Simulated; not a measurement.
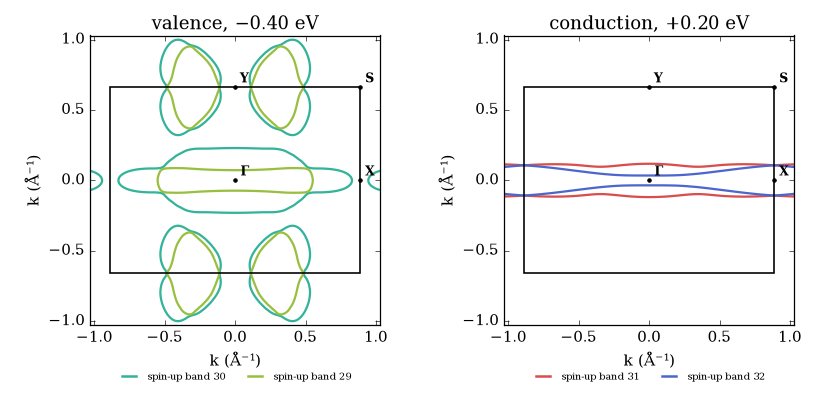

A CrSBr monolayer (space group of the slab cell Pmmn): constant-energy contours at both band edges (energies from each edge).

These are results of DFT PBE, scalar-relativistic, plane waves, PAW; levels and slopes on a dense k mesh at the converged density, not measurements. Collinear spin polarisation. The levels come from a k mesh of 50×38×1 points. The geometry was not relaxed. The cell comes from a database of computed structures, not from a measurement.

Masses come from a second pass at points close to the extrema; at the energies drawn a band may no longer be parabolic.

**Is the gap direct or indirect, and how large does the calculation make it?**

The gap is indirect, 0.50 eV at this level of theory, which underestimates gaps and can reorder valleys that lie close. It is nearly direct: the smallest vertical gap, at Γ, is only 0.51 eV, so the kind of gap isn't settled at this level. Another valley lies within 0.05 eV of an edge, so the kind of gap can change with the cell or the functional.

**Give the valleys and their effective masses.**

Valence band (extrema up to 0.40 eV from the edge): one maximum at Γ (spin up), principal masses 0.25 and 2.79 mₑ; two equivalent maxima on the Γ–X line (spin up), 0.25 eV below the edge, principal masses 0.13 and 4.58 mₑ; four equivalent maxima away from the named points and lines (spin up), 0.34 eV below the edge, principal masses 1.29 and 2.35 mₑ. Spin-up band 30 forms the valence edge; spin-up band 29 begins 0.25 eV lower (on the Γ–X line). The surfaces have further parts: spin-up band 30 comes within 0.34 eV of the edge away from the named points and lines and spin-up band 29 comes within 0.36 eV of the edge on the S–Y line.
Conduction band (extrema up to 0.20 eV from the edge): two equivalent minima on the Γ–X line (spin up), principal masses 0.16 and 6.73 mₑ; one minimum at Γ (spin up), 0.01 eV above the edge, principal masses 0.21 and 3.36 mₑ. Spin-up band 31 forms the conduction edge; spin-up band 32 begins 0.01 eV higher (at X). The surfaces also take in X, where this band lies 0.01 eV above its edge, so they needn't be separate pockets. Another band lies within 0.06 eV there, so the masses may hold only close to the extrema.

The run ends with a net moment of 6.0 μB a cell, the order reached from its starting moments, not necessarily the lowest. Spin-orbit coupling, left out here, can change the gap, its kind, the place of the band edges and the masses, since the compound holds Br.

Cost: 5.6 min on 2 threads of Arm Neoverse V2, on a shared host, peak memory 4.2 GiB.
